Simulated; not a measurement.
# Run report: Fe₉Co₇, single-point calculation (part 1 of 2)

The run: single-point calculation of Fe₉Co₇ (Pm-3m, 16 atoms in the cell). Method and program: DFT PBEsol, scalar-relativistic, plane waves, PAW, spin-polarised.

The structure derives from a Materials Project entry. It belongs to a series of runs on one base structure; here: the database's cell and atoms. Figures and captions count atoms from 1; the log counts them from 0 in places.

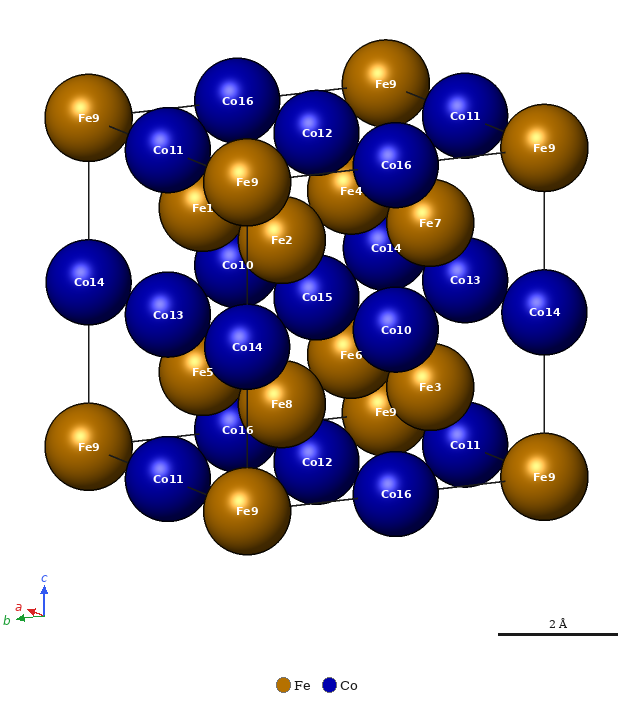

The structure (spheres-only view of the cell of the calculation, seen at an oblique angle; atoms are numbered from 1 in the order of the input). An atom can appear more than once, as a periodic image.

Summary:

```csv
quantity,value
outcome,converged
space group (tolerance 0.01 Å),Pm-3m (221)
electrons treated,263
free energy,−75690.9686 eV
Fermi energy,18.335 eV
gap on the k-point mesh,none (metallic)
net moment of the cell,36.80 μB
integrated absolute moment,38.53 μB
pressure,−7.04 GPa
largest force (length of the vector),0.053 eV/Å
hardware,"4 threads of Intel Xeon (Granite Rapids), 192 GiB of memory available, shared host"
wall time,30 s (CPU time 1.9 min)
peak memory,1.7 GiB
```

The cell is under a tension of 7.0 GPa at this level, so it is not at its equilibrium volume.

Input:
```yaml
crystal:
  lattice:
    - [5.67308726, 0.0, 0.0]
    - [0.0, 5.67308726, 0.0]
    - [0.0, 0.0, 5.67308726]
  atoms:
    - { symbol: Fe, position: [0.74957907, 0.74957907, 0.74957907], spin: 3.01 }
    - { symbol: Fe, position: [0.25042093, 0.74957907, 0.74957907], spin: 3.01 }
    - { symbol: Fe, position: [0.25042093, 0.25042093, 0.25042093], spin: 3.01 }
    - { symbol: Fe, position: [0.74957907, 0.25042093, 0.74957907], spin: 3.01 }
    - { symbol: Fe, position: [0.74957907, 0.74957907, 0.25042093], spin: 3.01 }
    - { symbol: Fe, position: [0.74957907, 0.25042093, 0.25042093], spin: 3.01 }
    - { symbol: Fe, position: [0.25042093, 0.25042093, 0.74957907], spin: 3.01 }
    - { symbol: Fe, position: [0.25042093, 0.74957907, 0.25042093], spin: 3.01 }
    - { symbol: Fe, position: [0.0, 0.0, 0.0], spin: 2.65 }
    - { symbol: Co, position: [0.0, 0.5, 0.5], spin: 2.0 }
    - { symbol: Co, position: [0.5, 0.0, 0.0], spin: 2.0 }
    - { symbol: Co, position: [0.5, 0.5, 0.0], spin: 2.0 }
    - { symbol: Co, position: [0.5, 0.0, 0.5], spin: 2.0 }
    - { symbol: Co, position: [0.0, 0.0, 0.5], spin: 2.0 }
    - { symbol: Co, position: [0.5, 0.5, 0.5], spin: 2.0 }
    - { symbol: Co, position: [0.0, 0.5, 0.0], spin: 2.0 }
basis:
  ecutwfc: 420
kpoints:
  mp_grid: { grid: [6, 6, 6] }
hamiltonian:
  xc: pbesol
scf:
  occupations: { method: gaussian, width: 0.1 }
output:
  forces: true
  stress: true
  eigenvalues: true
  populations: true
  write_density: true
  write_potential: true
  elf: true
  volumetric_format: npy
magnetization:
  spin_polarized: true
```

Launched with:
```bash
dft run input.yaml --threads 4 --pin off --max-ram 10240MiB --backend cpu --events-out ev --progress --plain --runs-dir out
```

Log:
```
Engine: dft, x86_64-unknown-linux-gnu
Pseudopotentials: kind: paw
Pseudopotential: Fe, paw, valence charge 16, recommended cutoff 420 eV (normal), Fe.paw
Pseudopotential: Co, paw, valence charge 17, recommended cutoff 420 eV (normal), Co.paw
Functional definition: PBEsol
  exchange = pbesol_x
  correlation = pbesol_c
Crystal: 16 atoms, lattice volume = 182.582 Å³
Basis set: ecut = 420 eV, 3575 PW (Γ), exchange–correlation on 80×80×80 points (8 copies of the dense FFT grid, shifted against one another)
Bands: 183, of which v1, the nominal top of the filled ones, is band 132 counted from 1 (131 counted from 0)
Symmetry: 48 space group operations
Space group: Pm-3m (ITA 221), of the structure as read, at distance tolerance 5.7e-5 Å
Magnetic group: BNS 221.92 (UNI 1594), of the structure as read, at distance tolerance 5.7e-5 Å
k-points: 20 of 216
Non-local potential: Fe, projectors of the file, l = 0: 3, l = 1: 2, l = 2: 3, l = 3: 1
Non-local potential: Co, projectors of the file, l = 0: 3, l = 1: 2, l = 2: 3, l = 3: 1
PAW form: soft (Blöchl's): semilocal exchange-correlation on the pseudo side does not see the compensation charge
PAW frozen core: Fe, regenerated for the run's functional, and the local potential with it (the file was generated under x = pbe(κ = 0.804, μ = 0.2195149727645171), c = pbe(β = 0.06672455060314922))
PAW frozen core: Co, regenerated for the run's functional, and the local potential with it (the file was generated under x = pbe(κ = 0.804, μ = 0.2195149727645171), c = pbe(β = 0.06672455060314922))
PAW one-centre angular grid: Fe, 590 points (default); XC on 64 Gauss nodes
PAW one-centre angular grid: Co, 590 points (default); XC on 64 Gauss nodes
Initial density: superposition of atomic densities (chi_scale 0.1, normalization cell)
Starting moments: Σ|m| = 40.73 μB on 16 of 16 sites
Initial wavefunctions: pseudopotential atomic-orbital guess
Functional: x = pbesol(κ = 0.804, μ = 0.12345679012345678), c = pbesol(β = 0.046)
SCF iter   1: F=—  HF=-75690.159654 eV  |F-HF|=—  |Δ(HF+E_count)|=         —  Δρ=9.33e-2 (↑5.26e-2 ↓9.33e-2)  dr2=2.14e1  dr2_m=1.65e0  M=37.412 μB ∫|m|=37.976 μB  β_m=0.30  ethr=3.10e-3  ⟨swp⟩=4.8  Hψ=22496  notcnv=0  defer=227
Mixer restart at iter 1: flushing history
preconditioner: auto → Kerker (q_TF=auto, 2.899 Å⁻¹)  [metal: Δε(μ)=0.020 eV  Ē_g=8.357 eV  σ=0.100 eV  W_gap=0.11  n_scr=80 (ndim 8)  ℏωp=31.9 eV  f_vac=0.000  D(μ)=7.60/eV (n_scr^D=80)]
spin=Collinear: Kerker preconditioning applied to the charge; magnetization (m = ρ↑ − ρ↓) channel mixes plain (no charge-response kernel on spin).
SCF iter   2: F=—  HF=-75683.194503 eV  |F-HF|=—  |Δ(HF+E_count)|=    6.97e0  Δρ=4.50e-2 (↑1.27e-2 ↓4.50e-2)  dr2=2.56e0  dr2_m=1.01e0  M=37.648 μB ∫|m|=38.500 μB  β_m=0.38  ethr=3.10e-3  ⟨swp⟩=2.3  Hψ=11661  notcnv=0  defer=1026
SCF iter   3: F=—  HF=-75686.777729 eV  |F-HF|=—  |Δ(HF+E_count)|=    3.58e0  Δρ=1.77e-2 (↑1.62e-2 ↓1.77e-2)  dr2=1.96e-1  dr2_m=3.76e-1  M=37.382 μB ∫|m|=38.604 μB  β_m=0.59  ethr=9.73e-4  ⟨swp⟩=2.0  Hψ=8976  notcnv=0  defer=1026
SCF iter   4: F=—  HF=-75690.410672 eV  |F-HF|=—  |Δ(HF+E_count)|=    3.63e0  Δρ=1.33e-2 (↑1.26e-2 ↓1.33e-2)  dr2=6.33e-1  dr2_m=5.79e-2  M=37.031 μB ∫|m|=38.578 μB  β_m=0.67  ethr=7.45e-5  ⟨swp⟩=2.4  Hψ=12730  notcnv=0  defer=1026
SCF iter   5: F=—  HF=-75690.893018 eV  |F-HF|=—  |Δ(HF+E_count)|=   4.82e-1  Δρ=8.97e-3 (↑8.97e-3 ↓4.74e-3)  dr2=2.01e-1  dr2_m=1.71e-2  M=36.906 μB ∫|m|=38.557 μB  β_m=0.68  ethr=7.45e-5  ⟨swp⟩=2.0  Hψ=14139  notcnv=0  defer=1026
SCF iter   6: F=—  HF=-75690.961911 eV  |F-HF|=—  |Δ(HF+E_count)|=   6.89e-2  Δρ=1.63e-3 (↑1.36e-3 ↓1.63e-3)  dr2=6.31e-3  dr2_m=1.11e-3  M=36.820 μB ∫|m|=38.514 μB  β_m=0.84  ethr=7.45e-5  ⟨swp⟩=2.0  Hψ=11436  notcnv=0  defer=1046
SCF iter   7: F=—  HF=-75690.968896 eV  |F-HF|=—  |Δ(HF+E_count)|=   6.99e-3  Δρ=1.47e-3 (↑7.22e-4 ↓1.47e-3)  dr2=5.58e-3  dr2_m=7.12e-4  M=36.806 μB ∫|m|=38.531 μB  β_m=0.83  ethr=2.40e-6  ⟨swp⟩=2.0  Hψ=12659  notcnv=0  defer=1046
SCF iter   8: F=—  HF=-75690.968555 eV  |F-HF|=—  |Δ(HF+E_count)|=   3.42e-4  Δρ=5.54e-4 (↑4.89e-4 ↓5.54e-4)  dr2=1.37e-3  dr2_m=4.64e-5  M=36.804 μB ∫|m|=38.529 μB  β_m=0.85  ethr=2.12e-6  ⟨swp⟩=2.0  Hψ=12581  notcnv=0  defer=1046
SCF iter   9: F=—  HF=-75690.968563 eV  |F-HF|=—  |Δ(HF+E_count)|=   8.79e-6  Δρ=6.54e-4 (↑4.80e-4 ↓6.54e-4)  dr2=1.36e-3  dr2_m=4.85e-5  M=36.803 μB ∫|m|=38.528 μB  β_m=0.73  ethr=5.21e-7  ⟨swp⟩=2.0  Hψ=12430  notcnv=0  defer=1046
SCF iter  10: F=—  HF=-75690.968573 eV  |F-HF|=—  |Δ(HF+E_count)|=   9.23e-6  Δρ=1.36e-4 (↑9.66e-5 ↓1.36e-4)  dr2=5.14e-5  dr2_m=2.12e-6  M=36.800 μB ∫|m|=38.526 μB  β_m=0.86  ethr=5.17e-7  ⟨swp⟩=2.0  Hψ=9591  notcnv=0  defer=1046
SCF iter  11: F=—  HF=-75690.968577 eV  |F-HF|=—  |Δ(HF+E_count)|=   4.66e-6  Δρ=1.01e-4 (↑8.04e-5 ↓1.01e-4)  dr2=3.77e-5  dr2_m=1.23e-6  M=36.800 μB ∫|m|=38.526 μB  β_m=0.71  ethr=1.95e-8  ⟨swp⟩=2.0  Hψ=12011  notcnv=0  defer=1046
SCF iter  12: F=—  HF=-75690.968572 eV  |F-HF|=—  |Δ(HF+E_count)|=   4.87e-6  Δρ=4.31e-5 (↑2.56e-5 ↓4.31e-5)  dr2=5.66e-6  dr2_m=3.16e-7  M=36.801 μB ∫|m|=38.527 μB  β_m=0.72  ethr=1.44e-8  ⟨swp⟩=2.0  Hψ=11981  notcnv=0  defer=1046
SCF iter  13: F=—  HF=-75690.968573 eV  |F-HF|=—  |Δ(HF+E_count)|=   8.66e-7  Δρ=6.75e-6 (↑5.00e-6 ↓6.75e-6)  dr2=1.63e-7  dr2_m=8.21e-9  M=36.801 μB ∫|m|=38.527 μB  β_m=0.86  ethr=2.15e-9  ⟨swp⟩=2.0  Hψ=9624  notcnv=0  defer=1046
SCF iter  14: F=—  HF=-75690.968573 eV  |F-HF|=—  |Δ(HF+E_count)|=   4.41e-8  Δρ=1.58e-6 (↑1.58e-6 ↓1.45e-6)  dr2=1.21e-8  dr2_m=5.92e-10  M=36.800 μB ∫|m|=38.527 μB  β_m=0.83  ethr=6.21e-11  ⟨swp⟩=2.0  Hψ=12331  notcnv=0  defer=1046
SCF iter  15: F=-75690.968573 eV  HF=-75690.968573 eV  |F-HF|=3.09e-8  |Δ(HF+E_count)|=   1.14e-9  Δρ=2.81e-6 (↑2.12e-6 ↓2.81e-6)  dr2=3.51e-8  dr2_m=5.64e-10  M=36.801 μB ∫|m|=38.527 μB  ethr=4.61e-12  ⟨swp⟩=10.6  Hψ=49576  notcnv=0
SCF 1 converged in 15 iterations: F = -75690.968573 eV  dr2 = 3.51e-8
  greatest PAW one-centre occupation: 1.002 electrons in one spin orbital (limit 2), on the Fe atom at site 8 (counted from 0), in its partial waves of l = 1
```

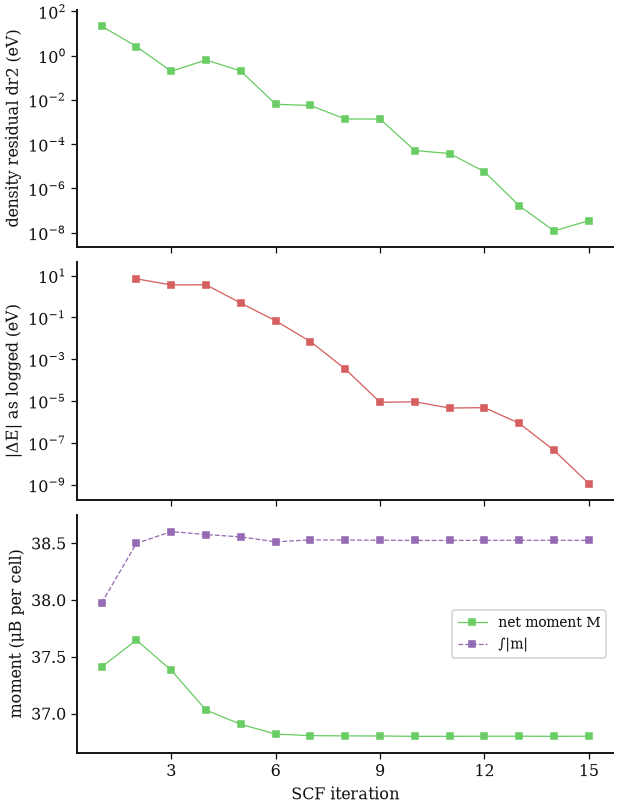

Convergence of the self-consistent field: density residual dr2, size of the energy change and magnetic moment against the SCF iteration. The residual falls unevenly and jumps up by a factor of two or more 2 times on the way down. The net moment goes from 37.4 to 36.8 μB per cell.

```
SCF converged after 15 iterations
Magnetization: 36.8005 μB (149.9003 up, 113.0997 down)
Absolute magnetization: 38.5298 μB (∫|ρ↑−ρ↓|, with the PAW one-centre terms)
Spin contamination: 0.5723 ħ² per cell (⟨S²⟩ above its minimum at these occupations)
Per-site moments (μB) at R_I (Å): [(2.7718269523556383, 1.0116078854546753), (2.7718269523556387, 1.0116078854546753), (2.771826952355638, 1.0116078854546753), (2.771826952355641, 1.0116078854546753), (2.7718269523556396, 1.0116078854546753), (2.7718269523556383, 1.0116078854546753), (2.7718269523556396, 1.0116078854546753), (2.771826952355643, 1.0116078854546753), (2.45012516280603, 1.0150201596267399), (1.8215968301331222, 1.0127465876313533), (1.8279703597490033, 1.0138840109222658), (1.821596830133123, 1.0127465876313533), (1.821596830133124, 1.0127465876313533), (1.827970359749001, 1.0138840109222658), (1.8257295790811918, 1.0116078854546753), (1.8279703597489996, 1.0138840109222658)]
Free energy (F): -75690.968573 eV
Harris-Foulkes:  -75690.968573 eV  (|F-HF|=3.09e-8)
Internal energy: -75690.931816 eV  (E = F + TS)
E sigma→0 (E₀):  -75690.950195 eV
Entropy (-TS):   -0.036757 eV (-2.297 meV/atom)
Fermi energy:    18.334772 eV
--- Per-component energies (eV) ---
  E_band       = -3769.752128
  E_kinetic    = 6309.209353
  E_local      = -38984.865822  (includes V_loc(G=0)·N_el)
  E_nonlocal   = 5182.245349
  E_hartree    = 16300.352540
  E_xc         = -2152.462589
  E_vxc        = -2786.586103  (∫ρ·V_xc dr)
  E_paw        = -22397.829524  (= ΣΔE_a)
  E_vpaw       = -6090.497973  (= ΣTr[D̂ρ^β])
  E_aug_tail   = 0.009382  (compensation charges beyond the density's cutoff)
  E_ewald      = -39950.522255
  E_core_change = 2.931750  (= ΣΔE_core)
  E_smearing   = -0.036757  (= −TS)
  E_closure    = -0.000000  (closes the sum)
  Σ components = -75690.968573   (vs F -75690.968573, Δ=0.00e0)
--- Forces (eV/Å), atoms counted from 1 ---
  atom   1  Fe     0.03040246     0.03040246     0.03040246
  atom   2  Fe    -0.03040246     0.03040246     0.03040246
  atom   3  Fe    -0.03040246    -0.03040246    -0.03040246
  atom   4  Fe     0.03040246    -0.03040246     0.03040246
  atom   5  Fe     0.03040246     0.03040246    -0.03040246
  atom   6  Fe     0.03040246    -0.03040246    -0.03040246
  atom   7  Fe    -0.03040246    -0.03040246     0.03040246
  atom   8  Fe    -0.03040246     0.03040246    -0.03040246
  atom   9  Fe    -0.00000000     0.00000000    -0.00000000
  atom  10  Co     0.00000000     0.00000000    -0.00000000
  atom  11  Co     0.00000000    -0.00000000     0.00000000
  atom  12  Co     0.00000000    -0.00000000    -0.00000000
  atom  13  Co     0.00000000    -0.00000000     0.00000000
  atom  14  Co     0.00000000     0.00000000     0.00000000
  atom  15  Co     0.00000000     0.00000000     0.00000000
  atom  16  Co     0.00000000     0.00000000    -0.00000000
  max |Σ_I F_I| component: 4.51e-17 eV/Å
--- Stress (GPa, compression-positive) ---
       -7.039593       0.000000       0.000000
        0.000000      -7.039593      -0.000000
        0.000000      -0.000000      -7.039593
  P = ⅓ Tr σ = -7.0396 GPa (-70.396 kbar)
--- Band table (eV; the first three rows and the last of 40) ---
  k-point 0 ↑: bands = ["-77.7849", "-77.7688", "-77.7674", "-77.7674", "-77.7633", "-77.7633", "-77.7619", "-70.2227", "-70.2171", "-70.2171", "-70.2171", "-70.2118", "-70.2118", "-70.2118", "-70.2068", "-69.4865", "-41.1921", "-41.1921", "-41.1921", "-41.1911", "-41.1911", "-41.1911", "-41.1853", "-41.1853", "-41.1853", "-41.1483", "-41.1483", "-41.1483", "-41.1451", "-41.1451", "-41.1451", "-41.1402", "-41.1402", "-41.1402", "-41.1352", "-41.1352", "-41.1352", "-36.4408", "-36.4408", "-36.4273",
      "-36.4273", "-36.4273", "-36.4178", "-36.4178", "-36.4178", "-36.4109", "-36.4109", "-36.4109", "-36.3825", "-36.3720", "-36.3720", "-36.3720", "-36.3667", "-36.3667", "-36.3514", "-36.3514", "-36.3514", "-36.3242", "-36.3242", "-36.3242", "-36.3082", "-35.6562", "-35.6562", "-35.6562", "9.1801", "12.7169", "12.7169", "12.7497", "12.9007", "12.9007", "12.9007", "12.9409", "12.9409", "12.9832", "12.9832", "12.9832", "13.0158", "13.0158", "13.0874", "14.2778",
      "14.2778", "14.2778", "14.3031", "14.3031", "14.3031", "14.3100", "14.3100", "14.3100", "14.5726", "14.5726", "14.5726", "14.6730", "14.6730", "14.6730", "14.6731", "14.7621", "14.7621", "15.3099", "15.3099", "15.3099", "15.6425", "15.6425", "15.6425", "15.6731", "15.6731", "15.6731", "15.7663", "15.7663", "15.7663", "15.8666", "15.8666", "15.8666", "16.3760", "16.3760", "16.4122", "16.4122", "16.4172", "16.4358", "16.4689", "16.4689",
      "16.4732", "16.4732", "16.4732", "16.4860", "16.5056", "16.5056", "16.6254", "16.6254", "16.6254", "16.7394", "16.7394", "16.7394", "16.7752", "16.7752", "16.8378", "16.8378", "17.5530", "17.5833", "17.5833", "17.5833", "17.7069", "17.7069", "17.7964", "17.7964", "17.7964", "17.8327", "17.8327", "17.8327", "17.9640", "17.9640", "17.9640", "18.0854", "18.0854", "18.0854", "18.1516", "18.1516", "18.1516", "24.5018", "24.5018", "24.6691",
      "24.7274", "24.7274", "24.7274", "26.0545", "26.0545", "26.0545", "26.1034", "26.1034", "26.1034", "27.3855", "27.3855", "27.3855", "27.6555", "28.4126", "33.0892", "33.0892", "34.2299", "34.2299", "34.2299", "34.3704", "34.3704", "34.3704", "34.4606"]
```
